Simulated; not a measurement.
# What the image correction does: Cl_O in B₂O₃

Cl on an O site (Cl_O) in B₂O₃ (Cmc2₁), in a supercell of 80 atoms. The total energies were computed with PBEsol. The same total energies are turned into formation energies twice: with the image charges screened by the host's static dielectric constant, and with no image correction.

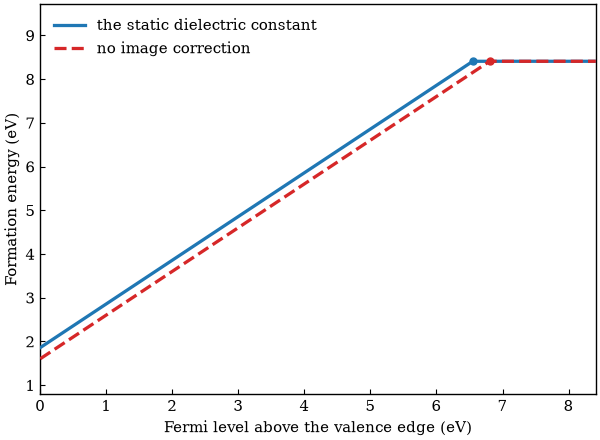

| charge state | static dielectric constant (eV) | no image correction (eV) | difference (eV) |
| --- | --- | --- | --- |
| +1 | 1.86 | 1.60 | −0.25 |
| 0 | 8.41 | 8.41 | 0.00 |

A very large dielectric constant was given, which removes the image correction; the state +1 shifts down by 0.25 eV, while the neutral one stays. ε(+1/0) moves from 6.55 to 6.80 eV above the valence edge. Energies are for the Fermi level at the valence edge, with pure elements as references.

Wall times in the study that this comes from, which may hold more runs than are used here, all on 2 threads of Arm Neoverse N1, shared host:

| run | level | formula | atoms | charge | k-mesh | cutoff | wall time |
| --- | --- | --- | --- | --- | --- | --- | --- |
| cell relaxation | PBEsol | B2O3 | 10 | 0 | 7×7×7 | 420 eV | 73 s |
| DFPT phonons | PBEsol | B2O3 | 10 | 0 | 6×6×6 | 420 eV | 6.5 min |
| relaxation of atoms | PBEsol, spin-polarised | B32ClO47 | 80 | 0 | 1×1×1 | 420 eV | 11 min |
| relaxation of atoms | PBEsol | B32ClO47 | 80 | +1 | 1×1×1 | 420 eV | 2.6 min |
| relaxation of atoms | PBEsol | B2O3 | 10 | 0 | 2×2×2 | 420 eV | 3.2 s |
| SCF and fields at the nuclei, from a saved state | PBEsol, spin-polarised | B32ClO47 | 80 | 0 | 1×1×1 | 420 eV | 73 s |
| SCF, from a saved state | PBEsol | B32ClO47 | 80 | +1 | 1×1×1 | 420 eV | 28 s |
| SCF and bands | PBEsol | B2O3 | 10 | 0 | 2×2×2 | 420 eV | 58 s |
| place-levels (post-processing) | PBEsol | B32ClO47 | 80 | 0 | – | – | 0.23 s |
| place-levels (post-processing) (altered settings) | PBEsol | B32ClO47 | 80 | 0 | – | – | 0.21 s |

Each time is that of one step. Some steps read the files of earlier runs, which need not all be listed here.
